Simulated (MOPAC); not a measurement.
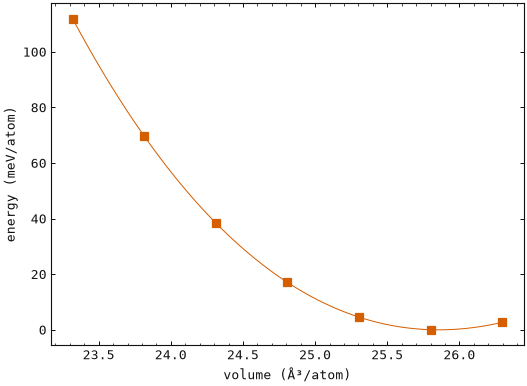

Plotted: energy against volume.

Method: tight-binding or semiempirical theory, no spin polarisation; energies at scaled volumes of the given cell, shape and fractions fixed, counted from the fit's minimum, third-order Birch-Murnaghan fit (MOPAC 23.2.5). Level: PM7.

For which of these solids was it computed?
A. KMgF₃, Pm-3m (No. 221)
B. TaF₃, Pm-3m (No. 221)
C. CdS, F-43m (No. 216)

C, CdS: energy from 0 meV/atom to 112 meV/atom, V0 25.86 Å³/atom, B0 119 GPa. The others give: KMgF₃, energy from 0.15 meV/atom to 36.86 meV/atom, V0 12.23 Å³/atom, B0 115 GPa; TaF₃, energy from 0.25 meV/atom to 38.01 meV/atom, V0 14.63 Å³/atom, B0 165 GPa.

For CdS, limits of the calculation: gamma point supercell.

For KMgF₃, limits of the calculation: gamma point supercell.

For TaF₃, limits of the calculation: gamma point supercell.

Timing: 24 timed runs behind this took 0.88 to 33 s of wall time each (median 1.8 s), on one thread of Arm Neoverse V1 or Arm Neoverse V2. Launch command of the longest: `mopac CdS.mop`. The hosts were shared with other jobs, which can slow a run.
